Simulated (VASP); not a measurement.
# Sr2MoO4: the relaxed cell at several levels, part 2 of 3

Aim: relax Sr2MoO4 with several functionals and dispersion schemes, and compare the cells. The start is a computed cell from the Materials Project.

VASP 6.6.1, plane waves and PAW; the level of theory is named at each step.

Still holding for the runs below: This run has no spin polarisation, although Mo can carry a moment. The k-mesh is coarse for a metal.

So far. Step 2 (Relaxation with LDA): It ends with a largest force of 0.008 eV/Å and a pressure of 0.04 GPa. The conventional cell has a = 3.871 and c = 12.574 Å.

## (3) Relaxation with PBEsol

This step: PBEsol, no spin polarisation; plane waves and PAW (Sr_sv, Mo_sv, O) (VASP 6.6.1).

PBEsol restores the gradient expansion of exchange and is tuned for the cells of solids.

The input, INCAR:

```
SYSTEM = Sr2MoO4
PREC = Accurate
ENCUT = 560
EDIFF = 1E-06
NELM = 100
ISMEAR = -1
SIGMA = 0.05
LREAL = .FALSE.
ALGO = Normal
GGA = PS
NBANDS = 36
LASPH = .TRUE.
LORBIT = 11
LWAVE = .FALSE.
LCHARG = .FALSE.
KPAR = 8
IBRION = 2
NSW = 60
ISIF = 3
EDIFFG = -0.01
```

The input, POSCAR:

```
Sr2MoO4
1.0
    0.0000000000     -3.8935614830      0.0000000000
   -3.8935614830      0.0000000000      0.0000000000
    1.9467807415     -1.9467807415     -6.4837030641
Sr Mo O
2 1 4
Direct
    0.3510579900      0.6489420100      0.2978840200
    0.6489420100      0.3510579900      0.7021159800
    0.0000000000      0.0000000000      0.0000000000
    0.5000000000      0.0000000000      0.0000000000
    0.0000000000      0.5000000000      0.0000000000
    0.8368215200      0.1631784800      0.3263569600
    0.1631784800      0.8368215200      0.6736430400
```

The input, KPOINTS:

```
Automatic mesh
0
Gamma
5 5 5
0 0 0
```

The projector-augmented-wave data sets are Sr_sv, Mo_sv and O (PBE family, release 64).

On the command line:

```
> mpirun -np 8 vasp_std
```

Log:

```text
[banner, memory and clock lines left out]
running    8 mpi-ranks, on    1 nodes
 distrk:  each k-point on    1 cores,    8 groups
 distr:  one band on    1 cores,    1 groups

 POSCAR found type information on POSCAR SrMoO
 POSCAR found :  3 types and       7 ions
 [... a notice as in an earlier step ...]

 [... a notice as in an earlier step ...]

 LDA part: xc-table for (Slater+PW92), standard interpolation
 POSCAR, INCAR and KPOINTS ok, starting setup
 FFT: planning ... GRIDC
 FFT: planning ... GRID_SOFT
 FFT: planning ... GRID
 WAVECAR not read
 entering main loop
       N       E                     dE             d eps       ncg     rms          rms(c)
DAV:   1     0.462579116160E+03    0.46258E+03   -0.33406E+04  1296   0.168E+03
DAV:   2    -0.319930888531E+02   -0.49457E+03   -0.48578E+03  1588   0.408E+02
DAV:   3    -0.618588940287E+02   -0.29866E+02   -0.29658E+02  1828   0.962E+01
DAV:   4    -0.625294110970E+02   -0.67052E+00   -0.66345E+00  1872   0.116E+01
DAV:   5    -0.625383622329E+02   -0.89511E-02   -0.89172E-02  1716   0.125E+00    0.474E+01
DAV:   6    -0.547240539476E+02    0.78143E+01   -0.55210E+01  1464   0.373E+01    0.236E+01
DAV:   7    -0.544021211016E+02    0.32193E+00   -0.72229E+00  1460   0.147E+01    0.157E+01
DAV:   8    -0.543065317349E+02    0.95589E-01   -0.91744E-01  1572   0.617E+00    0.279E+00
DAV:   9    -0.542951626313E+02    0.11369E-01   -0.11530E-01  1720   0.182E+00    0.430E-01
DAV:  10    -0.542959172556E+02   -0.75462E-03   -0.86158E-03  1928   0.482E-01    0.253E-01
DAV:  11    -0.542964193736E+02   -0.50212E-03   -0.13387E-03  1696   0.231E-01    0.145E-01
DAV:  12    -0.542964544782E+02   -0.35105E-04   -0.25144E-04  1572   0.103E-01    0.261E-02
DAV:  13    -0.542964706903E+02   -0.16212E-04   -0.54077E-05  1940   0.393E-02    0.155E-02
DAV:  14    -0.542964707405E+02   -0.50241E-07   -0.71241E-06  1520   0.140E-02
   1 F= -.54296471E+02 E0= -.54278554E+02  d E =-.542965E+02
 curvature:   0.00 expect dE= 0.000E+00 dE for cont linesearch  0.000E+00
 trial: gam= 0.00000 g(F)=  0.862E-02 g(S)=  0.661E-01 ort = 0.000E+00 (trialstep = 0.100E+01)
 search vector abs. value=  0.747E-01
 bond charge predicted
       N       E                     dE             d eps       ncg     rms          rms(c)
DAV:   1    -0.547610981849E+02   -0.46463E+00   -0.16339E+01  1416   0.275E+01    0.775E+00
DAV:   2    -0.543745081688E+02    0.38659E+00   -0.12399E+00  1420   0.684E+00    0.204E+00
DAV:   3    -0.543170206167E+02    0.57488E-01   -0.15019E-01  1648   0.243E+00    0.791E-01
DAV:   4    -0.543116630959E+02    0.53575E-02   -0.25863E-02  1904   0.790E-01    0.692E-01
DAV:   5    -0.543126292121E+02   -0.96612E-03   -0.48305E-03  2052   0.322E-01    0.321E-01
DAV:   6    -0.543129135815E+02   -0.28437E-03   -0.21573E-03  2072   0.230E-01    0.863E-02
DAV:   7    -0.543129758017E+02   -0.62220E-04   -0.27802E-04  1972   0.850E-02    0.321E-02
DAV:   8    -0.543129867945E+02   -0.10993E-04   -0.41873E-05  1928   0.272E-02    0.840E-03
DAV:   9    -0.543129865879E+02    0.20667E-06   -0.12761E-06  1064   0.796E-03
   2 F= -.54312987E+02 E0= -.54298499E+02  d E =-.165158E-01
[...]
3 F= -.54321170E+02 E0= -.54305378E+02  d E =-.246992E-01
[...]
4 F= -.54327529E+02 E0= -.54312953E+02  d E =-.635866E-02
[...]
5 F= -.54327927E+02 E0= -.54313733E+02  d E =-.675713E-02
[...]
6 F= -.54329610E+02 E0= -.54315557E+02  d E =-.168242E-02
[...]
7 F= -.54329668E+02 E0= -.54315649E+02  d E =-.174110E-02
[...]
8 F= -.54329651E+02 E0= -.54315743E+02  d E =0.170797E-04
 trial-energy change:    0.000017  1 .order    0.000010   -0.000209    0.000230
 step:   0.4701(harm=  0.4934)  dis= 0.00031  next Energy=   -54.329715 (dE=-0.468E-04)
 bond charge predicted
       N       E                     dE             d eps       ncg     rms          rms(c)
DAV:   1    -0.543302488492E+02   -0.59772E-03   -0.15298E-02  1440   0.857E-01    0.268E-01
DAV:   2    -0.543297848070E+02    0.46404E-03   -0.15471E-03  1500   0.240E-01    0.731E-02
DAV:   3    -0.543297223544E+02    0.62453E-04   -0.19294E-04  1756   0.892E-02    0.347E-02
DAV:   4    -0.543297168994E+02    0.54550E-05   -0.18638E-05  1864   0.228E-02    0.275E-02
DAV:   5    -0.543297157305E+02    0.11689E-05   -0.10342E-05  2004   0.136E-02    0.194E-02
DAV:   6    -0.543297146507E+02    0.10798E-05   -0.24122E-06  1352   0.698E-03    0.205E-03
DAV:   7    -0.543297144713E+02    0.17940E-06   -0.56621E-07   744   0.459E-03
   9 F= -.54329714E+02 E0= -.54315744E+02  d E =-.462723E-04
 curvature:  -0.26 expect dE=-0.117E-06 dE for cont linesearch -0.230E-07
 trial: gam=-0.02063 g(F)=  0.268E-06 g(S)=  0.188E-06 ort = 0.434E-05 (trialstep = 0.923E+00)
 search vector abs. value=  0.367E-06
 reached required accuracy - stopping structural energy minimisation
```

Wall time 90 s (8 MPI ranks of AMD EPYC 7R43, shared host); peak memory 2.1 GiB; 12 min of CPU time.

From OUTCAR (step 3):

```text
The static configuration has the point symmetry D_4h.

 Found     18 irreducible k-points:

   NELECT =      58.0000    total number of electrons

 E-fermi :   6.1174

 k-point     1 :       0.0000    0.0000    0.0000
  band No.  band energies     occupation
    ...
     27       2.9064      2.00000
     28       2.9064      2.00000
     29       4.2884      2.00000
     30       5.4318      2.00000
     31       5.4318      2.00000
     32       7.6544      0.00000
     33       8.4068      0.00000
     34       8.4295      0.00000
     35       9.1705      0.00000
     36       9.2548      0.00000

 k-point     2 :       0.2000    0.0000    0.0000
  band No.  band energies     occupation
    ...
     27       2.6991      2.00000
     28       2.8651      2.00000
     29       5.3843      2.00000
     30       5.5764      1.99996
     31       5.8907      1.97877
     32       8.5273      0.00000
     33       8.8847      0.00000
     34       9.0747      0.00000
     35       9.9301      0.00000
     36      10.0211      0.00000

  Total        0.0005320      0.0005320     -0.0051748      0.0000000      0.0000000      0.0000000
  in kB        0.0088147      0.0088147     -0.0857334      0.0000000      0.0000000      0.0000000
  external PRESSURE =      -0.0227013 kB  Pullay stress =       0.0000000 kB

  energy-cutoff  :      560.00
  volume of cell :       96.71
      direct lattice vectors                 reciprocal lattice vectors
     0.000000000 -3.901731446 -0.000000000    -0.000000000 -0.256296471  0.078709704
    -3.901731446  0.000000000 -0.000000000    -0.256296471  0.000000000 -0.078709704
     1.950865723 -1.950865723 -6.352456876     0.000000000  0.000000000 -0.157419408

 POSITION                                       TOTAL-FORCE (eV/Angst)
 -----------------------------------------------------------------------------------
     -1.95087     -1.95087     -1.86955        -0.000000      0.000000      0.000385
      0.00000     -3.90173     -4.48290         0.000000     -0.000000     -0.000385
      0.00000     -0.00000     -0.00000         0.000000     -0.000000      0.000000
      0.00000     -1.95087     -0.00000         0.000000      0.000000      0.000000
     -1.95087     -0.00000     -0.00000         0.000000      0.000000      0.000000
      0.00000     -3.90173     -2.06867        -0.000000      0.000000      0.001621
     -1.95087     -1.95087     -4.28379         0.000000     -0.000000     -0.001621
 -----------------------------------------------------------------------------------
    total drift:                                0.000000     -0.000000     -0.000000

  FREE ENERGIE OF THE ION-ELECTRON SYSTEM (eV)
  ---------------------------------------------------
  free  energy   TOTEN  =       -54.3297144713 eV

  energy  without entropy=      -54.3017734822  energy(sigma->0) =      -54.31574398

 total charge
# of ion       s       p       d       tot
------------------------------------------
    1        2.002   5.764   0.244   8.010
    2        2.002   5.764   0.244   8.010
    3        2.330   6.301   3.854  12.485
    4        1.556   3.497   0.000   5.053
    5        1.556   3.497   0.000   5.053
    6        1.547   3.414   0.000   4.961
    7        1.547   3.414   0.000   4.961
--------------------------------------------------
tot         12.540  31.650   4.341  48.532

[... 8 parts as in an earlier step ...]

[... 5 further parts left out ...]
```

The PAW data sets were made with PBE, which is usual practice but a small mismatch for other functionals.

Step by step:

| step | energy less that of the first step (eV) | largest force (eV/Å) | pressure (GPa) | volume (Å³) |
| --- | --- | --- | --- | --- |
| 1 | 0.0000 | 0.2830 | -2.39 | 98.29 |
| 2 | -0.0165 | 0.2252 | 2.52 | 95.34 |
| 3 | -0.0247 | 0.1471 | 0.65 | 96.38 |
| 4 | -0.0311 | 0.1359 | 0.09 | 96.70 |
| 5 | -0.0315 | 0.1310 | -0.08 | 96.81 |
| 6 | -0.0331 | 0.0281 | -0.14 | 96.80 |
| 7 | -0.0332 | 0.0111 | -0.16 | 96.80 |
| 8 | -0.0332 | 0.0088 | 0.18 | 96.60 |
| 9 | -0.0332 | 0.0016 | 0.00 | 96.71 |

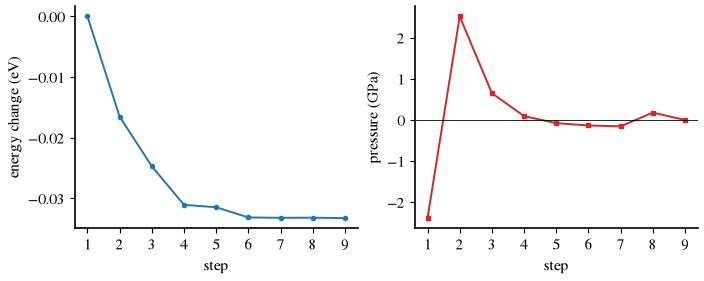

Energy and pressure along the relaxation.

| conventional cell, symmetrised | before | after | change |
| --- | --- | --- | --- |
| a (Å) | 3.894 | 3.902 | +0.2 % |
| b (Å) | 3.894 | 3.902 | +0.2 % |
| c (Å) | 12.967 | 12.705 | -2.0 % |
| volume (Å³/atom) | 14.04 | 13.82 | -1.6 % |

The atoms that moved most (Å, as changes of fractional coordinates times the final cell):

| atom | dx | dy | dz | length |
| --- | --- | --- | --- | --- |
| Sr1 | 0.000 | 0.000 | 0.023 | 0.023 |
| Sr2 | 0.000 | 0.000 | -0.023 | 0.023 |

Final coordinates:

```xyz
7
Lattice="0.0000 -3.9017 0.0000 -3.9017 0.0000 0.0000 1.9509 -1.9509 -6.3525" Properties=species:S:1:pos:R:3 pbc="T T T"
Sr   -1.9509   -1.9509   -1.8696
Sr    0.0000   -3.9017   -4.4829
Mo    0.0000    0.0000    0.0000
O     0.0000   -1.9509    0.0000
O    -1.9509    0.0000    0.0000
O     0.0000   -3.9017   -2.0687
O    -1.9509   -1.9509   -4.2838
```

Numbers from this step:

| Quantity | Value |
| --- | --- |
| free energy (TOTEN) | -54.3297 eV |
| energy at zero smearing | -54.3157 eV |
| Fermi energy | 6.117 eV |
| pressure | -0.002270 GPa |
| SCF cycles over all ionic steps | 71 |

It ends at 13.82 Å³/atom, -1.6 % from the start, with 0.00 GPa left. The conventional cell has a = 3.902 and c = 12.705 Å.

## (4) Relaxation with r2SCAN

This step: r2SCAN, no spin polarisation; plane waves and PAW (Sr_sv, Mo_sv, O) (VASP 6.6.1).

r2SCAN adds the kinetic-energy density, costs more than a GGA and is run with LASPH.

Edit INCAR of step 3 so:

```diff
@@ -9,5 +9,5 @@
 ALGO = Normal
-GGA = PS
+METAGGA = R2SCAN
+LASPH = .TRUE.
 NBANDS = 36
-LASPH = .TRUE.
 LORBIT = 11
```

POSCAR is that of step 3.

KPOINTS is that of step 3.

On the command line:

```
> mpirun -np 8 vasp_std
```

Log:

```text
[banner, memory and clock lines left out]
running    8 mpi-ranks, on    1 nodes
[...]
[... a notice as in an earlier step ...]

 [... a notice as in an earlier step ...]

 LDA part: xc-table for (None), standard interpolation
 POSCAR, INCAR and KPOINTS ok, starting setup
[...]
entering main loop
       N       E                     dE             d eps       ncg     rms          rms(c)
DAV:   1     0.414113173615E+03    0.41411E+03   -0.34195E+04  1296   0.172E+03
DAV:   2    -0.965832246418E+02   -0.51070E+03   -0.50170E+03  1588   0.421E+02
DAV:   3    -0.127884184349E+03   -0.31301E+02   -0.31062E+02  1792   0.989E+01
DAV:   4    -0.129140343629E+03   -0.12562E+01   -0.12394E+01  2072   0.141E+01
[...]
DAV:  13    -0.992622128809E+02    0.81253E-05   -0.64497E-05  1572   0.444E-02    0.927E-03
DAV:  14    -0.992622128661E+02    0.14759E-07   -0.12552E-05  1504   0.193E-02    0.427E-03
DAV:  15    -0.992622125743E+02    0.29179E-06   -0.12591E-06   992   0.728E-03
   1 F= -.99262213E+02 E0= -.99243032E+02  d E =-.992622E+02
[... from here on, the cycles between the ionic steps are left out ...]
   2 F= -.99276176E+02 E0= -.99259545E+02  d E =-.139639E-01
   3 F= -.99276443E+02 E0= -.99260250E+02  d E =-.142303E-01
   4 F= -.99279311E+02 E0= -.99264130E+02  d E =-.286825E-02
   5 F= -.99279397E+02 E0= -.99264412E+02  d E =-.295363E-02
   6 F= -.99279860E+02 E0= -.99264837E+02  d E =-.463351E-03
   7 F= -.99280118E+02 E0= -.99265111E+02  d E =-.721578E-03
   8 F= -.99280118E+02 E0= -.99265111E+02  d E =-.721703E-03
[...]
reached required accuracy - stopping structural energy minimisation
```

Run time: 4.2 min. Hardware: 8 MPI ranks; peak memory 2.2 GiB; 33 min of CPU time.

Parts of OUTCAR (step 4):

```text
  Total        0.0047259      0.0047259     -0.0122568      0.0000000     -0.0000000     -0.0000000
  in kB        0.0767878      0.0767878     -0.1991529      0.0000000     -0.0000000     -0.0000000
  external PRESSURE =      -0.0151924 kB  Pullay stress =       0.0000000 kB

 POSITION                                       TOTAL-FORCE (eV/Angst)
 -----------------------------------------------------------------------------------
     -1.96139     -1.96139     -1.88634        -0.000000      0.000000     -0.005604
      0.00000     -3.92278     -4.52150         0.000000     -0.000000      0.005604
      0.00000     -0.00000     -0.00000         0.000000      0.000000     -0.000000
      0.00000     -1.96139     -0.00000        -0.000000      0.000000     -0.000000
     -1.96139     -0.00000     -0.00000        -0.000000      0.000000     -0.000000
      0.00000     -3.92278     -2.08124         0.000000     -0.000000     -0.009945
     -1.96139     -1.96139     -4.32660        -0.000000      0.000000      0.009945
 -----------------------------------------------------------------------------------
    total drift:                                0.000000     -0.000000     -0.000000

  FREE ENERGIE OF THE ION-ELECTRON SYSTEM (eV)
  ---------------------------------------------------
  free  energy   TOTEN  =       -99.2801182220 eV

  energy  without entropy=      -99.2501027984  energy(sigma->0) =      -99.26511051

[... 2 parts as in an earlier step ...]

[... 2 further parts left out ...]
[key lines of the parts left out:]
E-fermi :   6.0984
```

Relaxation path:

| step | energy less that of the first step (eV) | largest force (eV/Å) | pressure (GPa) | volume (Å³) |
| --- | --- | --- | --- | --- |
| 1 | 0.0000 | 0.2176 | 0.38 | 98.29 |
| 2 | -0.0140 | 0.1798 | -0.28 | 98.76 |
| 3 | -0.0142 | 0.1921 | -0.37 | 98.83 |
| 4 | -0.0171 | 0.0805 | 0.26 | 98.46 |
| 5 | -0.0172 | 0.0802 | 0.39 | 98.38 |
| 6 | -0.0176 | 0.0404 | -0.25 | 98.73 |
| 7 | -0.0179 | 0.0121 | -0.01 | 98.60 |
| 8 | -0.0179 | 0.0099 | 0.00 | 98.61 |

| conventional cell, symmetrised | before | after | change |
| --- | --- | --- | --- |
| a (Å) | 3.894 | 3.923 | +0.8 % |
| b (Å) | 3.894 | 3.923 | +0.8 % |
| c (Å) | 12.967 | 12.816 | -1.2 % |
| volume (Å³/atom) | 14.04 | 14.09 | +0.3 % |

The atoms that moved most (Å, as changes of fractional coordinates times the final cell):

| atom | dx | dy | dz | length |
| --- | --- | --- | --- | --- |
| Sr1 | 0.000 | 0.000 | 0.022 | 0.022 |
| Sr2 | 0.000 | 0.000 | -0.022 | 0.022 |
| O6 | 0.000 | 0.000 | 0.010 | 0.010 |
| O7 | 0.000 | 0.000 | -0.010 | 0.010 |

The relaxed structure:

```cif
data_structure
_symmetry_space_group_name_H-M 'P 1'
_symmetry_Int_Tables_number 1
_cell_length_a 3.9228
_cell_length_b 3.9228
_cell_length_c 6.9824
_cell_angle_alpha 106.314
_cell_angle_beta 73.686
_cell_angle_gamma 90.000
_cell_volume 98.61
loop_
_atom_site_label
_atom_site_type_symbol
_atom_site_fract_x
_atom_site_fract_y
_atom_site_fract_z
_atom_site_occupancy
Sr1 Sr 0.35281 0.64719 0.29438 1
Sr2 Sr 0.64719 0.35281 0.70562 1
Mo3 Mo 0.00000 0.00000 0.00000 1
O4 O 0.50000 0.00000 0.00000 1
O5 O 0.00000 0.50000 0.00000 1
O6 O 0.83760 0.16240 0.32480 1
O7 O 0.16240 0.83760 0.67520 1
```

It ends at 14.09 Å³/atom, +0.3 % from the start, with 0.00 GPa left. The conventional cell has a = 3.923 and c = 12.816 Å.

(Part 2 of 3 ends here.)

[Lines on the potential files, build, host, timing and source positions are cut from VASP's logs without a mark.]

[Logs are printed without paths, hosts, clocks, repeated set-up lines and the standing remarks that a program may print on its own settings, such as how far it seeks lower states.]

[Hosts, paths, dates, database ids (printed as entryN), source tags and the programs' standing remarks are cut or masked in the printed files.]

[A measured line is paired with the nearest computed mode of its activity, which favours agreement.]

[In band tables of VASP the shares of atoms and orbitals are scaled to a sum of 1 inside the atoms' spheres.]
